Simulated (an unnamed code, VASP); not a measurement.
# Cross-check of GaN between VASP and the unnamed code

Wanted: the spread between two codes on one cell, functional and k mesh. The cell comes out of the VASP series on this material, whose earlier steps may have relaxed, scaled or displaced it; both programs get it as it stands.

Main program and level: unnamed code; plane waves, with VASP 6.6.1 beside it; relaxation of cell and atoms at PBEsol with D3(BJ).

## Step 1: Starting point

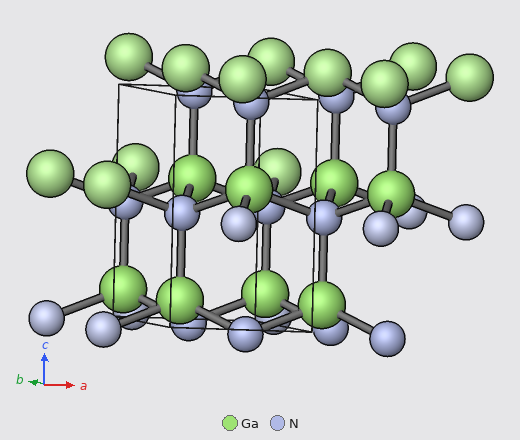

Start, viewed slightly off an axis; gallium green, nitrogen light blue. 2×2×1 cells are drawn. Some periodic images of atoms are drawn too.

Coordinates:

```cif
data_structure
_symmetry_space_group_name_H-M 'P 1'
_symmetry_Int_Tables_number 1
_cell_length_a 3.1634
_cell_length_b 3.1634
_cell_length_c 5.1528
_cell_angle_alpha 90.000
_cell_angle_beta 90.000
_cell_angle_gamma 120.000
_cell_volume 44.66
loop_
_atom_site_label
_atom_site_type_symbol
_atom_site_fract_x
_atom_site_fract_y
_atom_site_fract_z
_atom_site_occupancy
Ga1 Ga 0.33333 0.66667 0.09168 1
Ga2 Ga 0.66667 0.33333 0.59168 1
N3 N 0.33333 0.66667 0.46832 1
N4 N 0.66667 0.33333 0.96832 1
```

## Step 2: VASP: relaxation of cell and atoms, PBEsol with D3(BJ)

The relaxed volume is the usual yardstick between codes: its relative difference is about their pressure difference at one cell divided by the bulk modulus.

Lines of VASP's logs that name or quote its potential files are left out.

INCAR

```
SYSTEM = GaN
PREC = Accurate
ENCUT = 520
EDIFF = 1E-06
NELM = 100
ISMEAR = 0
SIGMA = 0.03
LREAL = .FALSE.
ALGO = Normal
GGA = PS
IVDW = 12
NBANDS = 24
LORBIT = 11
LWAVE = .FALSE.
LCHARG = .FALSE.
KPAR = 8
IBRION = 2
NSW = 50
ISIF = 3
EDIFFG = -0.006
```

POSCAR

```
GaN
1.0
    3.1633696706      0.0000000000      0.0000000000
   -1.5816848353      2.7395584963      0.0000000000
    0.0000000000      0.0000000000      5.1527620711
Ga N
2 2
Direct
    0.3333333333      0.6666666667      0.0916791306
    0.6666666667      0.3333333333      0.5916791306
    0.3333333333      0.6666666667      0.4683208694
    0.6666666667      0.3333333333      0.9683208694
```

KPOINTS

```
Automatic mesh
0
Gamma
8 8 4
0 0 0
```

PAW data sets: Ga_d and N (PBE family, release 64).

Started as:

```sh
> mpirun -np 8 vasp_std
```

Numbers of over 12 decimals in the logs are rounded to 6 here.

What it wrote:

```text
[banner, memory and clock lines left out]
running    8 mpi-ranks, on    1 nodes
 distrk:  each k-point on    1 cores,    8 groups
 distr:  one band on    1 cores,    1 groups

 POSCAR found type information on POSCAR GaN
 POSCAR found :  2 types and       4 ions
|                                                                             |
|           W    W    AA    RRRRR   N    N  II  N    N   GGGG   !!!           |
|           W    W   A  A   R    R  NN   N  II  NN   N  G    G  !!!           |
|           W    W  A    A  R    R  N N  N  II  N N  N  G       !!!           |
|           W WW W  AAAAAA  RRRRR   N  N N  II  N  N N  G  GGG   !            |
|           WW  WW  A    A  R   R   N   NN  II  N   NN  G    G                |
|           W    W  A    A  R    R  N    N  II  N    N   GGGG   !!!           |
|                                                                             |
|     For optimal performance we recommend to set                             |
|       NCORE = 2 up to number-of-cores-per-socket                            |
|     NCORE specifies how many cores store one orbital (NPAR=cpu/NCORE).      |
|     This setting can greatly improve the performance of VASP for DFT.       |
|     The default, NCORE=1 might be grossly inefficient on modern             |
|     multi-core architectures or massively parallel machines. Do your        |
|     Unfortunately you need to use the default for GW and RPA                |
|     calculations (for HF NCORE is supported but not extensively tested      |
|     yet).                                                                   |
|                                                                             |

|                                                                             |
|               ----> ADVICE to this user running VASP <----                  |
|                                                                             |
|     You enforced a specific xc type in the INCAR file but a different       |
|     [... a line on the potential file left out ...]
|     I HOPE YOU KNOW WHAT YOU ARE DOING!                                     |
|                                                                             |

 LDA part: xc-table for (Slater+PW92), standard interpolation
 POSCAR, INCAR and KPOINTS ok, starting setup
 FFT: planning ... GRIDC
 FFT: planning ... GRID_SOFT
 FFT: planning ... GRID
 WAVECAR not read
 entering main loop
       N       E                     dE             d eps       ncg     rms          rms(c)
DAV:   1     0.275654890160E+03    0.27565E+03   -0.18021E+04  1552   0.281E+03
DAV:   2     0.245183990523E+01   -0.27320E+03   -0.26170E+03  1624   0.517E+02
DAV:   3    -0.289989880382E+02   -0.31451E+02   -0.31211E+02  1656   0.144E+02
DAV:   4    -0.299523574022E+02   -0.95337E+00   -0.95183E+00  1912   0.282E+01
DAV:   5    -0.299698842594E+02   -0.17527E-01   -0.17523E-01  1696   0.327E+00    0.103E+01
DAV:   6    -0.262385242554E+02    0.37314E+01   -0.10948E+01  2504   0.535E+01    0.307E+00
DAV:   7    -0.263091798389E+02   -0.70656E-01   -0.14887E+00  1536   0.907E+00    0.266E+00
DAV:   8    -0.262857399870E+02    0.23440E-01   -0.23234E-01  2456   0.668E+00    0.962E-01
DAV:   9    -0.262631420904E+02    0.22598E-01   -0.89139E-02  2472   0.499E+00    0.295E-01
DAV:  10    -0.262639127663E+02   -0.77068E-03   -0.47085E-03  1608   0.657E-01    0.917E-02
DAV:  11    -0.262637582932E+02    0.15447E-03   -0.10172E-03  2304   0.584E-01    0.243E-02
DAV:  12    -0.262637683438E+02   -0.10051E-04   -0.10794E-04  1512   0.769E-02    0.198E-02
DAV:  13    -0.262637669148E+02    0.14290E-05   -0.16619E-05  1896   0.599E-02    0.963E-03
DAV:  14    -0.262637669660E+02   -0.51202E-07   -0.34947E-06  1504   0.189E-02
   1 F= -.27168789E+02 E0= -.27168789E+02  d E =-.271688E+02
 curvature:   0.00 expect dE= 0.000E+00 dE for cont linesearch  0.000E+00
 trial: gam= 0.00000 g(F)=  0.383E-06 g(S)=  0.412E-05 ort = 0.000E+00 (trialstep = 0.100E+01)
 search vector abs. value=  0.451E-05
 reached required accuracy - stopping structural energy minimisation
```

From OUTCAR (step 2):

```text
ion  position               nearest neighbor table
   1  0.333  0.667  0.092-   4 1.93   4 1.93   4 1.93   3 1.94
   2  0.667  0.333  0.592-   3 1.93   3 1.93   3 1.93   4 1.94
   3  0.333  0.667  0.468-   2 1.93   2 1.93   2 1.93   1 1.94
   4  0.667  0.333  0.968-   1 1.93   1 1.93   1 1.93   2 1.94

  LATTYP: Found a hexagonal cell.
 ALAT       =     3.1633696706
 C/A-ratio  =     1.6288839458

 Subroutine GETGRP returns: Found 12 space group operations
 (whereof  6 operations were pure point group operations)

The static configuration has the point symmetry C_3v.
 The point group associated with its full space group is C_6v.

 Found     30 irreducible k-points:

   k-points           NKPTS =     30   k-points in BZ     NKDIM =     30   number of bands    NBANDS=     24

   dimension x,y,z NGX =    24 NGY =   24 NGZ =   40
   dimension x,y,z NGXF=    48 NGYF=   48 NGZF=   80

   ENCUT  =  520.0 eV  38.22 Ry    6.18 a.u.   5.88  5.88  9.58*2*pi/ulx,y,z

   NELECT =      36.0000    total number of electrons

 k-points in reciprocal lattice and weights: Automatic mesh
   0.00000000  0.00000000  0.00000000       0.004
   0.12500000  0.00000000  0.00000000       0.023
   0.25000000  0.00000000  0.00000000       0.023
   0.37500000  0.00000000  0.00000000       0.023
   0.50000000  0.00000000  0.00000000       0.012
   0.12500000  0.12500000  0.00000000       0.023
   0.25000000  0.12500000  0.00000000       0.047
   0.37500000  0.12500000  0.00000000       0.047
   0.25000000  0.25000000  0.00000000       0.023
[...]
0.25000000  0.25000000  0.50000000       0.023
   0.37500000  0.25000000  0.50000000       0.023

 average (electrostatic) potential at core
       1 -63.0557       2 -63.0557       3 -61.9060       4 -61.9060

 E-fermi :   5.6173

 k-point     1 :       0.0000    0.0000    0.0000
  band No.  band energies     occupation
    ...
     14       4.3647      2.00000
     15       4.3647      2.00000
     16       5.3932      2.00000
     17       5.4382      2.00000
     18       5.4382      2.00000
     19       7.4566      0.00000
     20       9.7689      0.00000
     21      14.6626      0.00000
     22      15.3633      0.00000
     23      15.3633      0.00000
    ...

 k-point     2 :       0.1250    0.0000    0.0000
  band No.  band energies     occupation
    ...
     14       3.2792      2.00000
     15       4.0423      2.00000
     16       4.2808      2.00000
     17       5.2305      2.00000
     18       5.2935      2.00000
     19       8.4879      0.00000
     20      10.6421      0.00000
     21      14.0726      0.00000
     22      14.5828      0.00000
     23      15.7573      0.00000
    ...

 k-point     3 :       0.2500    0.0000    0.0000
  band No.  band energies     occupation
    ...
     14       1.3112      2.00000
     15       2.5356      2.00000
     16       3.3761      2.00000
     17       4.6943      2.00000
     18       4.9212      2.00000
     19       9.7951      0.00000
     20      11.4253      0.00000
     21      12.7990      0.00000
     22      13.9890      0.00000
     23      15.6558      0.00000
    ...

 Edisp (eV)   -0.90502

  Total      -0.00659    -0.00659     0.01597     0.00000     0.00000    -0.00000
  in kB      -0.23653    -0.23653     0.57296     0.00000     0.00000    -0.00000
  external pressure =        0.03 kB  Pullay stress =        0.00 kB

  energy-cutoff  :      520.00
  volume of cell :       44.66
      direct lattice vectors                 reciprocal lattice vectors
     3.163369671  0.000000000  0.000000000     0.316118603  0.182511160  0.000000000
    -1.581684835  2.739558496  0.000000000     0.000000000  0.365022321  0.000000000
     0.000000000  0.000000000  5.152762071     0.000000000  0.000000000  0.194070672

 POSITION                                       TOTAL-FORCE (eV/Angst)
 -----------------------------------------------------------------------------------
     -0.00000      1.82637      0.47240         0.000000     -0.000000      0.001408
      1.58168      0.91319      3.04878        -0.000000      0.000000      0.001408
     -0.00000      1.82637      2.41315        -0.000000      0.000000     -0.001408
      1.58168      0.91319      4.98953         0.000000      0.000000     -0.001408
 -----------------------------------------------------------------------------------
    total drift:                               -0.000001     -0.000001     -0.000197

  FREE ENERGIE OF THE ION-ELECTRON SYSTEM (eV)
  ---------------------------------------------------
  free  energy   TOTEN  =       -27.1687890535 eV

  energy  without entropy=      -27.1687890535  energy(sigma->0) =      -27.16878905

 reached required accuracy - stopping structural energy minimisation

 total charge
# of ion       s       p       d       tot
------------------------------------------
    1        0.793   0.931  10.195  11.920
    2        0.793   0.931  10.195  11.920
    3        1.216   2.526   0.000   3.743
    4        1.216   2.526   0.000   3.743
--------------------------------------------------
tot          4.020   6.915  20.391  31.326

[... 3 further parts left out ...]
```

## Step 3: unnamed code: relaxation of cell and atoms, PBEsol with D3(BJ)

The unnamed code runs on its default PAW (the set named soft_2) files.

The same cell, functional, mesh and smearing now go to the unnamed code, which takes its cutoff from its data sets.

input.yaml

```yaml
crystal:
  lattice:
    - [3.1633696706, 0.0, 0.0]
    - [-1.5816848353, 2.7395584963, 0.0]
    - [0.0, 0.0, 5.1527620711]
  atoms:
    - { symbol: Ga, position: [0.3333333333, 0.6666666667, 0.0916791306] }
    - { symbol: Ga, position: [0.6666666667, 0.3333333333, 0.5916791306] }
    - { symbol: "N", position: [0.3333333333, 0.6666666667, 0.4683208694] }
    - { symbol: "N", position: [0.6666666667, 0.3333333333, 0.9683208694] }
hamiltonian:
  xc: pbesol
  pseudopotentials: { kind: paw }
  dispersion: d3bj
kpoints:
  mp_grid: { grid: [8, 8, 4] }
scf:
  occupations: { method: gaussian, width: 0.03 }
relax:
  f_tol: 0.01
  max_steps: 60
  cell: { stress_tol: 0.05 }
output:
  forces: true
  stress: true
```

Started as:

```sh
> dft run input.yaml --threads 4 --pin off --max-ram 9216MiB --backend cpu --events-out ev --progress --plain --runs-dir out
```

What it wrote:

```text
Engine: dft, x86_64-unknown-linux-gnu
Pseudopotentials: kind: paw
Pseudopotential: Ga, paw, valence charge 13, recommended cutoff 420 eV (normal), Ga.paw
Pseudopotential: N, paw, valence charge 5, recommended cutoff 420 eV (normal), N.paw
Functional definition: PBEsol
  exchange = pbesol_x
  correlation = pbesol_c
Crystal: 4 atoms, lattice volume = 44.655 Å³
Basis set: ecut = 420 eV, 869 PW (Γ), exchange–correlation on 48×48×72 points (8 copies of the dense FFT grid, shifted against one another)
Bands: 22, of which v1, the nominal top of the filled ones, is band 18 counted from 1 (17 counted from 0)
Symmetry: 12 space group operations
Space group: P63mc (ITA 186), of the structure as read, at distance tolerance 3.5e-5 Å
k-points: 30 of 256 (time reversal used)
Non-local potential: Ga, projectors of the file, l = 0: 2, l = 1: 2, l = 2: 3, l = 3: 1
Non-local potential: N, projectors of the file, l = 0: 2, l = 1: 2, l = 2: 1
PAW form: soft (Blöchl's): semilocal exchange-correlation on the pseudo side does not see the compensation charge
PAW frozen core: Ga, regenerated for the run's functional, and the local potential with it (the file was generated under x = pbe(κ = 0.804, μ = 0.219515), c = pbe(β = 0.066725))
PAW frozen core: N, regenerated for the run's functional, and the local potential with it (the file was generated under x = pbe(κ = 0.804, μ = 0.219515), c = pbe(β = 0.066725))
PAW one-centre angular grid: Ga, 590 points (default); XC on 64 Gauss nodes
PAW one-centre angular grid: N, 110 points (default); XC on 64 Gauss nodes
Initial density: superposition of atomic densities (neutral atoms: chi_scale 0, normalization atom), corrected by the library's trained network
Initial wavefunctions: pseudopotential atomic-orbital guess
Functional: x = pbesol(κ = 0.804, μ = 0.123457), c = pbesol(β = 0.046)
SCF iter   1: F=—  HF=-8246.609472 eV  |F-HF|=—  |Δ(HF+E_count)|=         —  Δρ=1.26e-2  dr2=6.87e-2  ethr=1.77e-3  ⟨swp⟩=5.2  Hψ=2694  notcnv=0
preconditioner: auto → Resta (q_TF=auto, 2.632 Å⁻¹)  ε∞=5.0  [insulator: Δε(μ)=1.904 eV  Ē_g=16.627 eV  σ=0.030 eV  W_gap=1.00  n_scr=22 (ndim 8)  ℏωp=33.3 eV  f_vac=0.007  D(μ)=0.00/eV (n_scr^D=0)  ε∞_Penn≈5.0]
SCF iter   2: F=—  HF=-8246.589974 eV  |F-HF|=—  |Δ(HF+E_count)|=   1.95e-2  Δρ=1.94e-3  dr2=1.72e-3  ethr=1.91e-4  ⟨swp⟩=2.1  Hψ=1137  notcnv=0
SCF iter   3: F=—  HF=-8246.589745 eV  |F-HF|=—  |Δ(HF+E_count)|=   2.29e-4  Δρ=8.81e-4  dr2=2.53e-4  ethr=4.76e-6  ⟨swp⟩=2.1  Hψ=821  notcnv=0
SCF iter   4: F=—  HF=-8246.589760 eV  |F-HF|=—  |Δ(HF+E_count)|=   1.50e-5  Δρ=1.35e-4  dr2=9.52e-6  ethr=7.04e-7  ⟨swp⟩=2.0  Hψ=1200  notcnv=0
SCF iter   5: F=—  HF=-8246.589755 eV  |F-HF|=—  |Δ(HF+E_count)|=   5.21e-6  Δρ=1.02e-4  dr2=2.77e-6  ethr=2.64e-8  ⟨swp⟩=2.0  Hψ=1196  notcnv=0
SCF iter   6: F=—  HF=-8246.589756 eV  |F-HF|=—  |Δ(HF+E_count)|=   1.23e-6  Δρ=2.61e-5  dr2=1.98e-7  ethr=7.68e-9  ⟨swp⟩=2.1  Hψ=1143  notcnv=0
SCF iter   7: F=-8246.589756 eV  HF=-8246.589756 eV  |F-HF|=4.89e-9  |Δ(HF+E_count)|=   1.15e-7  Δρ=3.57e-6  dr2=5.93e-9  ethr=2.78e-10  ⟨swp⟩=4.0  Hψ=2374  notcnv=0
SCF 1 converged in 7 iterations: F = -8246.589756 eV  dr2 = 5.93e-9
  greatest PAW one-centre occupation: 0.995 electrons in one spin orbital (limit 2), on the Ga atom at site 1 (counted from 0), in its partial waves of l = 2
relax step   1: F+E_penalty+E_count = -8246.58975627 eV  Δ(F+E_penalty+E_count) = +0.000e0 eV  max|allowed force component| = 2.307e-3 eV/Å  Δτ_max = 0.0000 Å  P = +0.316 GPa  Ω = 44.655 Å³  (7 SCF iters, dr2 threshold 1.00e-7 eV, accepted)
[...]
relax step   2: F+E_penalty+E_count = -8246.58967410 eV  Δ(F+E_penalty+E_count) = +8.217e-5 eV  max|allowed force component| = 1.413e-3 eV/Å  Δτ_max = 0.0001 Å  P = +0.125 GPa  Ω = 44.697 Å³  energy of the carried Pulay correction = -1.412e-4 eV  (3 SCF iters, dr2 threshold 2.84e-7 eV, accepted)
[...]
relax step   3: F+E_penalty+E_count = -8246.58959242 eV  Δ(F+E_penalty+E_count) = +8.168e-5 eV  max|allowed force component| = 1.618e-4 eV/Å  Δτ_max = 0.0000 Å  P = -0.000 GPa  Ω = 44.725 Å³  energy of the carried Pulay correction = -2.339e-4 eV  (4 SCF iters, dr2 threshold 4.31e-8 eV, accepted)
[...]
relax step   4: F+E_penalty+E_count = -8246.58979821 eV  Δ(F+E_penalty+E_count) = -2.058e-4 eV  max|allowed force component| = 2.034e-4 eV/Å  Δτ_max = 0.0000 Å  P = +0.007 GPa  Ω = 44.725 Å³  stress off target by 9.13e-3 GPa  SCF on the basis re-selected at this cell (its energy is not comparable with the rows above)  (6 SCF iters)
basis re-selected at this cell: Δ(F+E_penalty+E_count) = -2.058e-4 eV, ΔP = +0.007 GPa vs the last step (what re-selecting the basis moved, of the pressure what is left beyond the Pulay correction that the steps carried, after the strain that the cell walked since its last selection, with what the two solves' SCF thresholds leave and, on support functions, any second-order correction that the steps lacked; it is no m [...]
SCF converged after 6 iterations
Free energy (F): -8246.589798 eV
Harris-Foulkes:  -8246.589798 eV  (|F-HF|=0.00e0)
Internal energy: -8246.589798 eV  (E = F + TS)
E sigma→0 (E₀):  -8246.589798 eV
Fermi energy:    10.877818 eV
--- Per-component energies (eV) ---
  E_band       = -4.860450
  E_kinetic    = 494.982658
  E_local      = -3870.842578  (includes V_loc(G=0)·N_el)
  E_nonlocal   = 951.183398
  E_hartree    = 1781.221363
  E_xc         = -255.961107
  E_vxc        = -268.483667  (∫ρ·V_xc dr)
  E_paw        = -4151.977897  (= ΣΔE_a)
  E_vpaw       = -874.143035  (= ΣTr[D̂ρ^β])
  E_aug_tail   = -0.000027  (compensation charges beyond the density's cutoff)
  E_ewald      = -3196.073928
  E_disp       = -0.903835  (pairwise vdW)
  E_core_change = 1.782153  (= ΣΔE_core)
  E_smearing   = -0.000000  (= −TS)
  E_closure    = -0.000000  (closes the sum)
  Σ components = -8246.589798   (vs F -8246.589798, Δ=0.00e0)
--- Forces (eV/Å), atoms counted from 1 ---
  atom   1  Ga    -0.00000000    -0.00000000     0.00020351
  atom   2  Ga     0.00000000     0.00000000     0.00020351
  atom   3  N      0.00000000    -0.00000000    -0.00020336
  atom   4  N     -0.00000000     0.00000000    -0.00020336
  max |Σ_I F_I| component: 2.92e-7 eV/Å
--- Stress (GPa, compression-positive) ---
        0.005381       0.000000      -0.000000
        0.000000       0.005381       0.000000
       -0.000000       0.000000       0.009132
  P = ⅓ Tr σ = 0.0066 GPa (0.066 kbar)
--- Relaxed structure (3 steps of the walk, 3 accepted, 1 SCFs on fresh bases) ---
  F+E_penalty+E_count = -8246.58979821 eV   max|allowed force component| = 2.034e-4 eV/Å   (the final SCF, on the basis selected at the relaxed cell)
  cell:  # Å, volume = 44.7250 Å³
    - [3.164850, 0.0, 0]
    - [-1.582425, 2.740841, 0]
    - [0, 0.0, 5.156004]
  atoms:
    - { symbol: Ga, position: [0.333333, 0.666667, 0.091708] }
    - { symbol: Ga, position: [0.666667, 0.333333, 0.591708] }
    - { symbol: N, position: [0.333333, 0.666667, 0.468292] }
    - { symbol: N, position: [0.666667, 0.333333, 0.968292] }
```

Wall time 2.6 s (4 threads of Intel Xeon 6975P-C (Granite Rapids), shared host); peak memory 0.4 GiB; 6.8 s of CPU time.

## Step 4: Side by side

Known differences besides the PAW data sets themselves: both relaxations stop at a tolerance, which leaves soft axes loose, and VASP keeps its plane-wave basis; the cutoff is 420 eV in the unnamed code and 520 eV in VASP; the unnamed code makes its cores anew for this functional, VASP keeps those of its PBE data sets; VASP leaves aspherical gradient terms in its spheres out (LASPH is not set), the unnamed code keeps them; the unnamed code adds a Pulay correction to the stress that steers its cell, VASP none. Total energies have different zeros and are not compared.

Both answers:

```tsv
quantity	unnamed code	VASP	difference
volume (Å³)	44.72	44.66	+0.16 %
edge a after relaxation, in the typed setting (Å)	3.165	3.163	+0.05 %
edge c after relaxation, in the typed setting (Å)	5.156	5.153	+0.06 %
```

The walks stopped with 0.01 GPa left in the unnamed code and 0.00 GPa in VASP; each walk ends within a tolerance, so the volume difference is uncertain by about these residues over the bulk modulus, most in soft cells.

## Step 5: What came out

```
difference in volume (relaxation of cell and atoms, PBEsol with D3(BJ)) : 0.16 %
```

What this shows: The difference in volume is 0.16 % (relaxation of cell and atoms, PBEsol with D3(BJ)), within the 1.2 % picked in this series as the mark of a large difference, as far as the stopping tolerances let one tell. How closely two codes agree says nothing of how well the functional describes the real material.

[Lines on the potential files, build, host, timing and source positions are cut from VASP's logs without a mark.]

[Logs are printed without paths, hosts, clocks, repeated set-up lines and the standing remarks that a program may print on its own settings, such as how far it seeks lower states.]

[Hosts, paths, dates, database ids (printed as entryN), source tags and the programs' standing remarks are cut or masked in the printed files.]
